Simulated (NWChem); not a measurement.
# HF/def2-TZVPD run of P2 (diphosphorus)

Aim: the vertical ionisation energy of P2 (diphosphorus) at HF/def2-TZVPD, from 2 runs. 

The results are computed with NWChem 7.3.0.

**The experiment to reproduce.**

NIST CCCBDB quotes, for the gas: vertical ionisation energy 10.62 eV.

The runs below are set against these values where they give the same quantity.

### 1 The molecule

The species is P2 (2 atoms), meant as a singlet with charge 0. As SMILES, `P#P`. The bond length is the measured one.

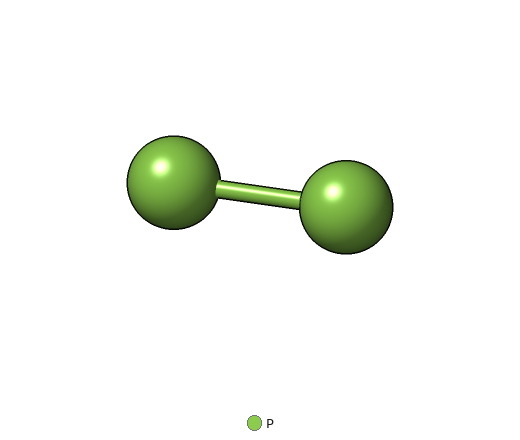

The structure, seen from a chosen angle (phosphorus green).

### 2 A single-point energy at HF/def2-TZVPD

Contents of input.xyz:

```xyz
2
diphosphorus
P      0.000000     0.000000     0.000000
P      0.000000     0.000000     1.893400
```

Contents of input.nw:

```
START input
TITLE "diphosphorus"
memory 2200 mb
GEOMETRY noautosym nocenter noautoz
  load format xyz input.xyz
END
BASIS "ao basis" spherical bse
  * library def2-TZVPD
END
SCF
  thresh 1e-08
  maxiter 80
  print low
END
TASK scf energy
```

Started as:

```console
$ nwchem input.nw > input.out
```

Output, cut to the lines that bear on the results:

```text
[...]
  functions       =    86
[...]
  wavefunction    = RHF
[...]
         Total SCF energy =   -681.481095387176
      One-electron energy =  -1068.577472419077
      Two-electron energy =    324.212210440092
 Nuclear repulsion energy =     62.884166591810
        Time for solution =     10.4s
 Task  times  cpu:       11.0s     wall:       11.0s
[...]
```

Wall time 12 s (1 thread of Intel Xeon Platinum 8259CL at 2.50GHz (Skylake/Cascade Lake), shared host); peak memory 0.099 GiB.

### 3 The doublet cation at the same level

Contents of p2.nw:

```
start p2
memory 2200 mb
charge 1

geometry units angstroms noautosym nocenter noautoz
P        0.000000       0.000000       0.000000
P        0.000000       0.000000       1.893400
end

basis spherical bse
P library def2-TZVPD
end

scf
nopen 1
uhf
thresh 1e-08
maxiter 80
noprint "final vectors analysis"
end

task scf energy
```

Started as:

```console
$ nwchem p2.nw > p2.out
```

Output:

```text
[...]
  functions       =    86
[...]
  wavefunction    = UHF
[...]
         Total SCF energy =   -681.110737639945
      One electron energy =  -1059.568500596438
      Two electron energy =    315.573596364684
 Nuclear repulsion energy =     62.884166591809
                       Sz =      0.5000
                 Sz(Sz+1) =      0.7500
                      S^2 =      0.7861
[...]
```

Wall time 16 s (1 thread of Intel Xeon Platinum 8259CL at 2.50GHz (Skylake/Cascade Lake), shared host); peak memory 0.1 GiB.

### 4 Outcome

Level: HF/def2-TZVPD.

| quantity | value |
| --- | --- |
| singlet P2: total energy | -681.48110 Eh |
| doublet cation: total energy | -681.11074 Eh |
| doublet cation: ⟨S²⟩ | 0.786 |
| vertical ionisation energy (to the doublet cation) | 10.078 eV |

What this shows: The vertical ionisation energy comes to 10.08 eV (972 kJ/mol). The measured vertical value is 10.62 eV (NIST CCCBDB): this level is 0.54 eV (5 %) too low.
